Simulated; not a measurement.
# ReB2: the cost of one run

Program: an electronic-structure code. Level of theory: DFT r2SCAN, scalar-relativistic, plane waves, PAW. These are calculated values, not measurements.

3 further runs of the same task are left out: 2 that didn't finish, 1 set aside as unsound or not needed.

## (1) The starting structure

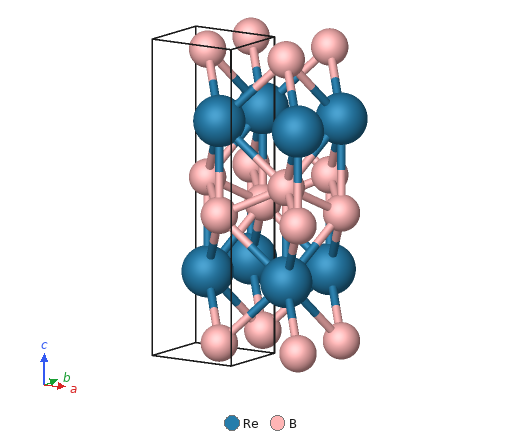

Start, viewed slightly off an axis; rhenium blue, boron pink. 2×2×1 cells are drawn.

Coordinates:

```cif
data_structure
_symmetry_space_group_name_H-M 'P 1'
_symmetry_Int_Tables_number 1
_cell_length_a 2.9021
_cell_length_b 2.9021
_cell_length_c 7.4632
_cell_angle_alpha 90.000
_cell_angle_beta 90.000
_cell_angle_gamma 120.000
_cell_volume 54.44
loop_
_atom_site_label
_atom_site_type_symbol
_atom_site_fract_x
_atom_site_fract_y
_atom_site_fract_z
_atom_site_occupancy
Re1 Re 0.33333 0.66667 0.25000 1
Re2 Re 0.66667 0.33333 0.75000 1
B1 B 0.33333 0.66667 0.54796 1
B2 B 0.66667 0.33333 0.04796 1
B3 B 0.33333 0.66667 0.95204 1
B4 B 0.66667 0.33333 0.45204 1
```

It is the result of an earlier relaxation at this level (volume 9.07 Å³/atom; gap on the mesh: none (metal)).

## (2) Electronic structure at the relaxed geometry

File input.yaml:

```yaml
crystal:
  lattice:
    - [2.9021073189, 0.0, 0.0]
    - [-1.4510536595, 2.5132986627, 0.0]
    - [0.0, 0.0, 7.463175646]
  atoms:
    - { symbol: Re, position: [0.3333333333, 0.6666666667, 0.25] }
    - { symbol: Re, position: [0.6666666667, 0.3333333333, 0.75] }
    - { symbol: B, position: [0.3333333333, 0.6666666667, 0.5479553922] }
    - { symbol: B, position: [0.6666666667, 0.3333333333, 0.0479553922] }
    - { symbol: B, position: [0.3333333333, 0.6666666667, 0.9520446078] }
    - { symbol: B, position: [0.6666666667, 0.3333333333, 0.4520446078] }
basis:
  ecutwfc: 500
kpoints:
  mp_grid: { grid: [15, 15, 6] }
  band_path:
    path:
      - [[0.0, 0.0, 0.0], [0.5, 0.0, 0.0], [0.33333333, 0.33333333, 0.0], [0.0, 0.0, 0.0], [0.0, 0.0, 0.5], [0.5, 0.0, 0.5], [0.33333333, 0.33333333, 0.5], [0.0, 0.0, 0.5]]
      - [[0.5, 0.0, 0.5], [0.5, 0.0, 0.0]]
      - [[0.33333333, 0.33333333, 0.5], [0.33333333, 0.33333333, 0.0]]
    npoints: 14
hamiltonian:
  xc: r2scan
scf:
  occupations: { method: gaussian, width: 0.1 }
  n_extra_bands: 15
output:
  forces: true
  stress: true
  eigenvalues: true
  populations: true
  dos: { projected: true, de: 0.02, nscf_kmesh: { grid: [23, 23, 9] } }
  bader: true
  write_density: true
  write_potential: true
  elf: true
  volumetric_format: npy
```

Launch:

```
$ dft run input.yaml --threads 1 --pin off --max-ram 2560MiB --backend cpu --events-out ev --progress --plain --runs-dir out
```

Q: Estimate wall time and peak memory on 1 thread of Arm Neoverse V2, shared host.

About 2 min, with a peak of 0.7 GiB.
